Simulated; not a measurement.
# The band structure of HBr, by shell

HBr, orthorhombic, space group Cmc2₁ (No. 36), with a = 6.120 Å, b = 5.440 Å and c = 5.614 Å. An LDA calculation by the program (a plane-wave cutoff of 420 eV and 8 × 8 × 6 k-points). The size of the dots shows how much of each state lies on each shell, as shares of the weight projected on atoms.

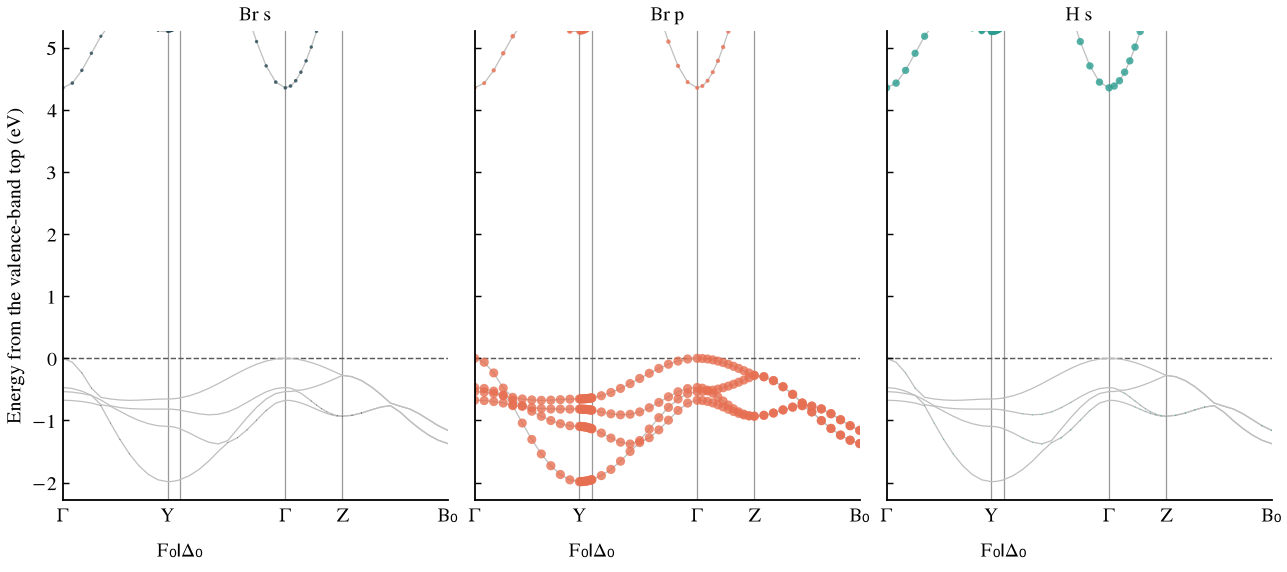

At the valence-band top, at Γ, nearly all of the weight lies on Br p. At the conduction-band bottom, at Γ, 65 % of the weight lies on H s, 19 % on Br p and 15 % on Br s. Both band edges lie at Γ on this path. The smallest gap on the path, 4.35 eV, is a vertical one to within 0.01 eV. Gaps from LDA tend to fall short of measured ones, often by a third or more. The run leaves out spin–orbit coupling, which splits some of these bands by up to a few tenths of an eV.

Cost of the run (SCF, bands and DOS, LDA, HBr, 4 atoms, k-mesh 8×8×6, cutoff 420 eV, dense mesh 10×10×8): 10 s of wall time on 4 threads of Arm Neoverse V2, shared host.
